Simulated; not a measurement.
# GaBH₄O: one molecule under many settings

Aim: run GaBH₄O under a spread of inputs, and see what each costs and gives.

Method: the settings change from run to run; program: unnamed code, Gaussian basis.

## Step 1: The relaxed structure

An earlier PBE0-D4/def2-TZVP relaxation fixed the geometry.

7 atoms, charge 0, spin multiplicity 1.

Atoms are counted from 1 here; the program's logs count them from 0.

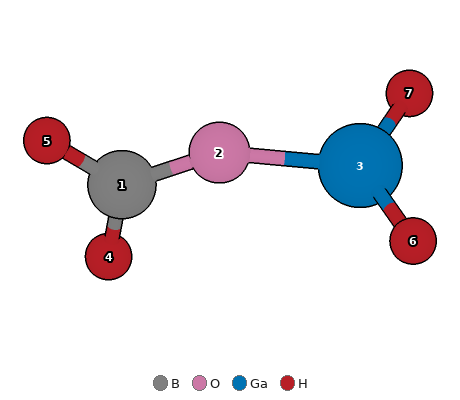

The structure; boron grey, oxygen pink, gallium blue, hydrogen red; atoms are numbered from 1 in the order of the file.

## Step 2: SPW92/aug-pcseg-2

Set apart from the defaults: multiplicity 3, relativity set to scalar, high accuracy.

The input, in.yaml:

```yaml
crystal:
  periodic: [false, false, false]
  atoms:
    - {symbol: B, position_ang: [-1.124345, 0.110456, -0.970912]}
    - {symbol: O, position_ang: [-0.021343, 0.384361, -0.278027]}
    - {symbol: Ga, position_ang: [1.162236, -0.078716, 0.979488]}
    - {symbol: H, position_ang: [-1.742429, -0.908901, -0.772804]}
    - {symbol: H, position_ang: [-1.498472, 0.898475, -1.802533]}
    - {symbol: H, position_ang: [0.831910, 0.459530, 2.400664]}
    - {symbol: H, position_ang: [2.392435, -0.865204, 0.444123]}
basis:
  gaussian: {orbitals: aug-pcseg-2}
magnetization: {spin_polarized: true, initial_magnetization: 2}
hamiltonian: {xc: {name: SPW92}, pseudopotentials: {relativity: scalar}}
accuracy: high
output: {forces: true}
```

The run is started by

```console
$ dft run in.yaml --threads 2 --pin off --events-out ev --progress --plain --max-ram 4352MiB
```

Output (excerpt; [...] marks lines left out):

```text
Functional definition: SPW92
  name "SPW92"
  cite "Dirac, Proc. Camb. Phil. Soc. 26, 376 (1930) doi:10.1017/S0305004100016108"
  cite "Slater, Phys. Rev. 81, 385 (1951) doi:10.1103/PhysRev.81.385"
  cite "Perdew & Wang, Phys. Rev. B 45, 13244 (1992) doi:10.1103/PhysRevB.45.13244"
[...]
3632 factors; integrals over basis functions are off by at most 4.2e-9 eV
[...]
mean field -55473.22063656 eV, -2038.6032572940 hartree, gradient 1.1e-8 eV, S^2 2.001715; 6 other end points of the search recorded, 0 dependent functions left out
[...]
reference -55473.22064453 eV, -2038.6032575870 hartree; 25, 23 occupied and 218, 220 virtual orbitals, 3632 factors
Total energy: -55473.22064453 eV, -2038.6032575870 hartree
Relativity: scalar
Atom 0 at    -1.124345     0.110456    -0.970912 Å, force     1.835824     0.685785     1.341607 eV/Å
Atom 1 at    -0.021343     0.384361    -0.278027 Å, force    -2.116935     0.059455    -1.789156 eV/Å
Atom 2 at     1.162236    -0.078716     0.979488 Å, force     1.519056    -0.806761     1.124001 eV/Å
Atom 3 at    -1.742429    -0.908901    -0.772804 Å, force    -0.586738    -0.295076     0.165552 eV/Å
Atom 4 at    -1.498472     0.898475    -1.802533 Å, force    -0.241183     0.073260    -0.668685 eV/Å
Atom 5 at     0.831910     0.459530     2.400664 Å, force    -0.264707    -0.139665    -0.222489 eV/Å
Atom 6 at     2.392435    -0.865204     0.444123 Å, force    -0.145316     0.423002     0.049171 eV/Å
Dipole moment:    -0.230617     0.046606    -0.214686 e Å
```

Run time: 3.5 min. Hardware: 2 threads of Arm Neoverse N1, shared host; peak memory 1.7 GiB.

Largest force 2.772 eV/Å, dipole 1.53 D, ⟨S²⟩ 2.002.

## Step 3: RPBE/def2-TZVP

This run has atoms shaken by 0.08 Å, finite nuclei, D4 dispersion.

The input, in.yaml:

```yaml
crystal:
  periodic: [false, false, false]
  atoms:
    - {symbol: B, position_ang: [-1.302576, 0.121229, -1.030268]}
    - {symbol: O, position_ang: [-0.159491, 0.349010, -0.295936]}
    - {symbol: Ga, position_ang: [1.123531, 0.053802, 0.850089]}
    - {symbol: H, position_ang: [-1.730710, -0.836475, -0.885360]}
    - {symbol: H, position_ang: [-1.567250, 0.864927, -1.758533]}
    - {symbol: H, position_ang: [0.843052, 0.509668, 2.355246]}
    - {symbol: H, position_ang: [2.449820, -0.829923, 0.521735]}
basis:
  gaussian: {orbitals: def2-TZVP, nuclear_model: gaussian}
hamiltonian: {xc: {name: RPBE}, dispersion: d4}
```

Same command.

Output:

```text
Functional definition: RPBE
  name "RPBE"
  cite "Hammer, Hansen & Nørskov, Phys. Rev. B 59, 7413 (1999) doi:10.1103/PhysRevB.59.7413"
  cite "Perdew, Burke & Ernzerhof, Phys. Rev. Lett. 77, 3865 (1996) doi:10.1103/PhysRevLett.77.3865"
  parameter kappa = 0.804
  parameter beta = 0.06672455060314922
  exchange = rpbe_x(kappa = kappa, mu = beta*pi^2/3)
  correlation = pbe_c(beta = beta)
864 factors; their error is unknown
mean field evaluation 1: about -55157.2363 eV, gradient 7.0e1 eV
mean field evaluation 2: about -55080.7278 eV, gradient 1.8e2 eV
mean field evaluation 4: about -55164.9924 eV, gradient 1.9e1 eV
mean field evaluation 8: about -55165.3806 eV, gradient 5.7e-2 eV
mean field evaluation 16: about -55165.3668 eV, gradient 1.9e-5 eV
mean field -55165.36677690 eV, -2027.2898366226 hartree, gradient 1.9e-5 eV, S^2 0.000000; 0 other end points of the search recorded, 0 dependent functions left out
reference -55165.36682211 eV, -2027.2898382838 hartree; 24, 24 occupied and 110, 110 virtual orbitals, 864 factors
Total energy: -55165.73550125 eV, -2027.3033869925 hartree
```

It took 2.1 s on 2 threads of Arm Neoverse N1, shared host.

## Step 4: RPA/aug-cc-pVDZ

This run has unrestricted orbitals, a grid of angular degree 47, the search for lower states set to full.

The input, in.yaml:

```yaml
crystal:
  periodic: [false, false, false]
  atoms:
    - {symbol: B, position_ang: [-1.124345, 0.110456, -0.970912]}
    - {symbol: O, position_ang: [-0.021343, 0.384361, -0.278027]}
    - {symbol: Ga, position_ang: [1.162236, -0.078716, 0.979488]}
    - {symbol: H, position_ang: [-1.742429, -0.908901, -0.772804]}
    - {symbol: H, position_ang: [-1.498472, 0.898475, -1.802533]}
    - {symbol: H, position_ang: [0.831910, 0.459530, 2.400664]}
    - {symbol: H, position_ang: [2.392435, -0.865204, 0.444123]}
basis:
  gaussian: {orbitals: aug-cc-pVDZ, final_grid: {core_spheres: 20, valence_spheres: 16, degree: 47}}
magnetization: {spin_polarized: true, initial_magnetization: 0}
hamiltonian: {xc: {name: HF}}
correlation: {method: rpa}
scf: {lower_state_search: full}
```

Launched as before.

Output:

```text
Functional definition: HF
  name "HF"
  cite "Fock, Z. Phys. 61, 126 (1930) doi:10.1007/BF01340294"
  parent pbe
  exchange = exact_x
  correlation = 0
1191 factors; integrals over basis functions are off by at most 4.3e-4 eV
mean field evaluation 1: about -55103.5665 eV, gradient 2.9e1 eV
mean field evaluation 2: about -55103.5708 eV, gradient 2.9e1 eV
mean field evaluation 4: about -55107.0618 eV, gradient 2.1e0 eV
mean field evaluation 8: about -55107.0971 eV, gradient 6.7e-4 eV
mean field -55107.09705516 eV, -2025.1484638452 hartree, gradient 1.9e-6 eV, S^2 0.000000; 0 other end points of the search recorded, 0 dependent functions left out
11 core orbitals not correlated: weight in the atoms' cores, before any rotation towards them, 1.000 or more for the frozen orbitals, at most 0.000 for the correlated occupied ones
reference -55107.09705516 eV, -2025.1484638452 hartree; 13, 13 occupied and 94, 94 virtual orbitals, 1191 factors
Total energy: -55119.48794829 eV, -2025.6038207688 hartree
```

Wall time 4.6 s (2 threads of Arm Neoverse N1, shared host); peak memory 0.31 GiB.

⟨S²⟩ 0.000.

## Step 5: B97M-V/def2-TZVPD

in.yaml, as its differences from that of step 4:

```diff
@@ -11,6 +11,4 @@
 basis:
-  gaussian: {orbitals: aug-cc-pVDZ, final_grid: {core_spheres: 20, valence_spheres: 16, degree: 47}}
-magnetization: {spin_polarized: true, initial_magnetization: 0}
-hamiltonian: {xc: {name: HF}}
-correlation: {method: rpa}
-scf: {lower_state_search: full}
+  gaussian: {orbitals: def2-TZVPD}
+hamiltonian: {xc: {name: B97M-V}}
+output: {forces: true}
```

Same command.

Output (excerpt; [...] marks lines left out):

```text
Functional definition: B97M-V
  name "B97M-V"
  cite "Mardirossian & Head-Gordon, J. Chem. Phys. 142, 074111 (2015) doi:10.1063/1.4907719"
  cite "Becke, J. Chem. Phys. 107, 8554 (1997) doi:10.1063/1.475007"
  cite "Vydrov & Van Voorhis, J. Chem. Phys. 133, 244103 (2010) doi:10.1063/1.3521275"
  # Of w^i u^j: cxij and so on, Table III.
[...]
  gx(w, u) = cx00 + cx01*u + cx02*u^2 + (cx10 + cx11*u)*w
  gss(w, u) = css00 + css02*u^2 + css10*w + (css32*w^3 + css42*w^4)*u^2
  gos(w, u) = cos00 + cos01*u + cos03*u^3 + cos10*w + cos32*w^3*u^2
[...]
      + integral(e_c_pw_mod_opposite_spin*gos(b97_w_opposite, b97_u_opposite)) + vv10(b, c)
929 factors; their error is unknown
[...]
mean field -55158.37103520 eV, -2027.0327478570 hartree, gradient 8.4e-6 eV, S^2 0.000000; 0 other end points of the search recorded, 0 dependent functions left out
[...]
reference -55158.37111425 eV, -2027.0327507620 hartree; 24, 24 occupied and 143, 143 virtual orbitals, 929 factors
Total energy: -55158.37111425 eV, -2027.0327507620 hartree
Atom 0 at    -1.124345     0.110456    -0.970912 Å, force     0.130066     0.050019     0.069702 eV/Å
Atom 1 at    -0.021343     0.384361    -0.278027 Å, force    -0.075304    -0.062752    -0.017391 eV/Å
Atom 2 at     1.162236    -0.078716     0.979488 Å, force    -0.071202     0.002668    -0.058636 eV/Å
Atom 3 at    -1.742429    -0.908901    -0.772804 Å, force     0.001124     0.036034    -0.023494 eV/Å
Atom 4 at    -1.498472     0.898475    -1.802533 Å, force    -0.002180    -0.045320     0.028875 eV/Å
Atom 5 at     0.831910     0.459530     2.400664 Å, force    -0.005303     0.021618     0.018207 eV/Å
Atom 6 at     2.392435    -0.865204     0.444123 Å, force     0.022799    -0.002268    -0.017263 eV/Å
Dipole moment:     0.309347    -0.101518     0.315357 e Å
```

Run time: 18 s. Hardware: 2 threads of Arm Neoverse N1, shared host.

Largest force 0.156 eV/Å, dipole 2.18 D.

## Step 6: r2SCAN50/cc-pVDZ

Set apart from the defaults: D3(BJ) dispersion, high accuracy.

in.yaml, as its differences from that of step 5:

```diff
@@ -11,4 +11,4 @@
 basis:
-  gaussian: {orbitals: def2-TZVPD}
-hamiltonian: {xc: {name: B97M-V}}
-output: {forces: true}
+  gaussian: {orbitals: cc-pVDZ}
+hamiltonian: {xc: {name: r2SCAN50}, dispersion: d3bj}
+accuracy: high
```

Launched as before.

Output (excerpt; [...] marks lines left out):

```text
Warning: the engine holds no damping parameters fitted to this dispersion correction and functional, so the run takes those fitted to r2scan50 beside the three-body term, which d3bj leaves out (hamiltonian.dispersion, under Limitations)
Functional definition: r2SCAN50
  name "r2SCAN50"
  cite "Bursch, Neugebauer, Ehlert & Grimme, J. Chem. Phys. 156, 134105 (2022) doi:10.1063/5.0086040"
  cite "Furness, Kaplan, Ning, Perdew & Sun, J. Phys. Chem. Lett. 11, 8208 (2020) doi:10.1021/acs.jpclett.0c02405"
  cite "Furness, Kaplan, Ning, Perdew & Sun, J. Phys. Chem. Lett. 11, 9248 (2020) doi:10.1021/acs.jpclett.0c03077"
  parent r2scan
[...]
1685 factors; integrals over basis functions are off by at most 4.4e-9 eV
[...]
mean field -55162.78877715 eV, -2027.1950968789 hartree, gradient 4.7e-9 eV, S^2 0.000000; 0 other end points of the search recorded, 0 dependent functions left out
reference -55162.78877769 eV, -2027.1950968989 hartree; 24, 24 occupied and 51, 51 virtual orbitals, 1685 factors
Total energy: -55162.82080718 eV, -2027.1962739611 hartree
```

Wall time 12 s (2 threads of Arm Neoverse N1, shared host); peak memory 0.28 GiB.

## Step 7: LC-wPBE/def2-TZVPP

Options: coordinates scaled by 1.25, density fitting with def2-universal-jkfit.

The input, in.yaml:

```yaml
crystal:
  periodic: [false, false, false]
  atoms:
    - {symbol: B, position_ang: [-1.405432, 0.138070, -1.213640]}
    - {symbol: O, position_ang: [-0.026679, 0.480451, -0.347533]}
    - {symbol: Ga, position_ang: [1.452795, -0.098396, 1.224360]}
    - {symbol: H, position_ang: [-2.178037, -1.136127, -0.966005]}
    - {symbol: H, position_ang: [-1.873090, 1.123093, -2.253166]}
    - {symbol: H, position_ang: [1.039887, 0.574412, 3.000831]}
    - {symbol: H, position_ang: [2.990544, -1.081505, 0.555153]}
basis:
  gaussian: {orbitals: def2-TZVPP, fitting: {mean_field: def2-universal-jkfit}}
hamiltonian: {xc: {name: LC-wPBE}}
```

Same command.

Output (excerpt; [...] marks lines left out):

```text
Functional definition: LC-wPBE
  name "LC-wPBE"
  cite "Vydrov & Scuseria, J. Chem. Phys. 125, 234109 (2006) doi:10.1063/1.2409292"
  cite "Heyd & Scuseria, J. Chem. Phys. 120, 7274 (2004) doi:10.1063/1.1668634"
  cite "Ernzerhof & Perdew, J. Chem. Phys. 109, 3313 (1998) doi:10.1063/1.476928"
  cite "Perdew, Burke & Ernzerhof, Phys. Rev. Lett. 77, 3865 (1996) doi:10.1103/PhysRevLett.77.3865"
  parent pbe
[...]
490 factors; integrals over basis functions are off by at most 1.3e0 eV
490 factors; integrals over basis functions are off by at most 3.2e-4 eV
[...]
mean field -55154.04474741 eV, -2026.8737597132 hartree, gradient 5.0e-5 eV, S^2 0.000000; 0 other end points of the search recorded, 0 dependent functions left out
reference -55154.04474742 eV, -2026.8737597135 hartree; 24, 24 occupied and 142, 142 virtual orbitals, 490 factors
Total energy: -55154.04474742 eV, -2026.8737597135 hartree
```

Wall time 3.1 s (2 threads of Arm Neoverse N1, shared host); peak memory 0.25 GiB.

## Step 8: wB97/aug-cc-pVTZ

Options: charge +1, multiplicity 2, atoms shaken by 0.15 Å, high accuracy.

The input, in.yaml:

```yaml
crystal:
  periodic: [false, false, false]
  atoms:
    - {symbol: B, position_ang: [-0.922891, -0.193059, -1.001581]}
    - {symbol: O, position_ang: [0.004432, 0.366661, -0.623880]}
    - {symbol: Ga, position_ang: [0.862726, 0.211794, 0.894534]}
    - {symbol: H, position_ang: [-1.814002, -0.894554, -1.144611]}
    - {symbol: H, position_ang: [-1.655051, 0.824167, -1.679134]}
    - {symbol: H, position_ang: [0.865139, 0.445232, 2.113328]}
    - {symbol: H, position_ang: [2.435854, -1.066643, 0.175724]}
basis:
  gaussian: {orbitals: aug-cc-pVTZ}
total_charge: 1
magnetization: {spin_polarized: true, initial_magnetization: 1}
hamiltonian: {xc: {name: wB97}}
accuracy: high
```

Launched as before.

Output (excerpt; [...] marks lines left out):

```text
Functional definition: wB97
  name "wB97"
  cite "Chai & Head-Gordon, J. Chem. Phys. 128, 084106 (2008) doi:10.1063/1.2834918"
  cite "Becke, J. Chem. Phys. 107, 8554 (1997) doi:10.1063/1.475007"
[...]
  # The coefficients of nought are those of the uniform gas.
[...]
      + integral(e_c_pw_opposite_spin*poly(b97_u_opposite, 1, cos1, cos2, cos3, cos4))
3683 factors; integrals over basis functions are off by at most 4.4e-9 eV
972 factors; integrals over basis functions are off by at most 2.0e-9 eV
[...]
mean field -55158.99338033 eV, -2027.0556186185 hartree, gradient 3.7e-8 eV, S^2 0.758821; 0 other end points of the search recorded, 0 dependent functions left out
reference -55158.99337892 eV, -2027.0556185668 hartree; 24, 23 occupied and 219, 220 virtual orbitals, 3683 factors
Total energy: -55158.99337892 eV, -2027.0556185668 hartree
```

It took 2.7 min on 2 threads of Arm Neoverse N1, shared host; peak memory 2.4 GiB.

⟨S²⟩ 0.759.

## Step 9: B97/def2-TZVPP

This run has a grid of angular degree 23, high accuracy.

The input, in.yaml:

```yaml
crystal:
  periodic: [false, false, false]
  atoms:
    - {symbol: B, position_ang: [-1.124345, 0.110456, -0.970912]}
    - {symbol: O, position_ang: [-0.021343, 0.384361, -0.278027]}
    - {symbol: Ga, position_ang: [1.162236, -0.078716, 0.979488]}
    - {symbol: H, position_ang: [-1.742429, -0.908901, -0.772804]}
    - {symbol: H, position_ang: [-1.498472, 0.898475, -1.802533]}
    - {symbol: H, position_ang: [0.831910, 0.459530, 2.400664]}
    - {symbol: H, position_ang: [2.392435, -0.865204, 0.444123]}
basis:
  gaussian: {orbitals: def2-TZVPP, final_grid: {core_spheres: 8, valence_spheres: 7, degree: 23}}
hamiltonian: {xc: {name: B97}}
accuracy: high
```

Launched as before.

Output (excerpt; [...] marks lines left out):

```text
Functional definition: B97
  name "B97"
  cite "Becke, J. Chem. Phys. 107, 8554 (1997) doi:10.1063/1.475007"
[...]
      + integral(e_c_pw_opposite_spin*poly(b97_u_opposite, cos0, cos1, cos2))
2768 factors; integrals over basis functions are off by at most 4.4e-9 eV
[...]
mean field -55165.29205288 eV, -2027.2870905655 hartree, gradient 4.0e-8 eV, S^2 0.000000; 0 other end points of the search recorded, 0 dependent functions left out
reference -55165.29205503 eV, -2027.2870906442 hartree; 24, 24 occupied and 142, 142 virtual orbitals, 2768 factors
Total energy: -55165.29205503 eV, -2027.2870906442 hartree
```

Run time: 11 s. Hardware: 2 threads of Arm Neoverse N1, shared host; peak memory 0.66 GiB.

## Step 10: wB97X-V/aug-cc-pVTZ

Set apart from the defaults: density fitting with def2-universal-jkfit.

in.yaml, as its differences from that of step 9:

```diff
@@ -11,4 +11,4 @@
 basis:
-  gaussian: {orbitals: def2-TZVPP, final_grid: {core_spheres: 8, valence_spheres: 7, degree: 23}}
-hamiltonian: {xc: {name: B97}}
-accuracy: high
+  gaussian: {orbitals: aug-cc-pVTZ, fitting: {mean_field: def2-universal-jkfit}}
+hamiltonian: {xc: {name: wB97X-V}}
+output: {forces: true}
```

The command is unchanged.

Output (excerpt; [...] marks lines left out):

```text
Functional definition: wB97X-V
  name "wB97X-V"
  cite "Mardirossian & Head-Gordon, Phys. Chem. Chem. Phys. 16, 9904 (2014) doi:10.1039/C3CP54374A"
  cite "Becke, J. Chem. Phys. 107, 8554 (1997) doi:10.1063/1.475007"
  cite "Vydrov & Van Voorhis, J. Chem. Phys. 133, 244103 (2010) doi:10.1063/1.3521275"
[...]
      + integral(e_c_pw_opposite_spin*poly(b97_u_opposite, cos0, cos1)) + vv10(b, c)
490 factors; integrals over basis functions are off by at most 1.1e0 eV
490 factors; integrals over basis functions are off by at most 2.4e-3 eV
[...]
mean field -55163.94154912 eV, -2027.2374604674 hartree, gradient 7.7e-5 eV, S^2 0.000000; 0 other end points of the search recorded, 0 dependent functions left out
[...]
reference -55163.94154631 eV, -2027.2374603642 hartree; 24, 24 occupied and 219, 219 virtual orbitals, 490 factors
Total energy: -55163.94154631 eV, -2027.2374603642 hartree
Atom 0 at    -1.124345     0.110456    -0.970912 Å, force    -0.272755    -0.044875    -0.186860 eV/Å
Atom 1 at    -0.021343     0.384361    -0.278027 Å, force     0.286203     0.057066     0.189338 eV/Å
Atom 2 at     1.162236    -0.078716     0.979488 Å, force     0.048984     0.010846     0.031673 eV/Å
Atom 3 at    -1.742429    -0.908901    -0.772804 Å, force    -0.000124    -0.011168     0.007502 eV/Å
Atom 4 at    -1.498472     0.898475    -1.802533 Å, force    -0.010212    -0.004946    -0.004867 eV/Å
Atom 5 at     0.831910     0.459530     2.400664 Å, force     0.031000    -0.051877    -0.089818 eV/Å
Atom 6 at     2.392435    -0.865204     0.444123 Å, force    -0.083097     0.044955     0.053032 eV/Å
Dipole moment:     0.306058    -0.116016     0.322580 e Å
```

Wall time 21 s (2 threads of Arm Neoverse N1, shared host); peak memory 0.61 GiB.

Largest force 0.348 eV/Å, dipole 2.21 D.

## Step 11: All runs side by side

| level | charge | multiplicity | geometry | functions | energy (eV) | time |
| --- | --- | --- | --- | --- | --- | --- |
| SPW92/aug-pcseg-2 | 0 | 3 | relaxed | 243 | -55473.221 | 3.5 min |
| RPBE/def2-TZVP | 0 | 1 | shaken | 134 | -55165.736 | 2.1 s |
| RPA/aug-cc-pVDZ | 0 | 1 | relaxed | 118 | -55119.488 | 4.6 s |
| B97M-V/def2-TZVPD | 0 | 1 | relaxed | 167 | -55158.371 | 18 s |
| r2SCAN50/cc-pVDZ | 0 | 1 | relaxed | 75 | -55162.821 | 12 s |
| LC-wPBE/def2-TZVPP | 0 | 1 | scaled | 166 | -55154.045 | 3.1 s |
| wB97/aug-cc-pVTZ | 1 | 2 | shaken | 243 | -55158.993 | 2.7 min |
| B97/def2-TZVPP | 0 | 1 | relaxed | 166 | -55165.292 | 11 s |
| wB97X-V/aug-cc-pVTZ | 0 | 1 | relaxed | 243 | -55163.942 | 21 s |

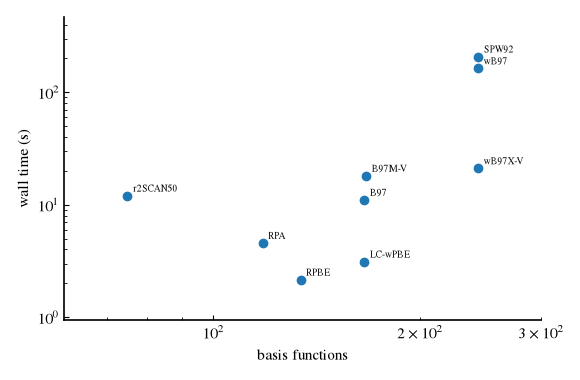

Wall time against the number of basis functions (shared host).

## Step 12: Outcome

| quantity | value |
| --- | --- |
| runs | 9 |
| quickest | RPBE/def2-TZVP, 2.1 s |
| slowest | SPW92/aug-pcseg-2, 3.5 min |
| spread of total energies, same state and geometry | 45.8 eV |
| dipole, same state and geometry | 2.18 to 2.21 D |

In words: SPW92/aug-pcseg-2 took 96 times as long as RPBE/def2-TZVP. The totals spread over 46 eV; they can't be compared across methods or bases. Relativity, where set, shifts totals too. At the PBE0-D4/def2-TZVP geometry and in the same state, other levels leave forces up to 0.35 eV/Å (wB97X-V/aug-cc-pVTZ). The dipole changes by 1 % between the lowest and highest value.
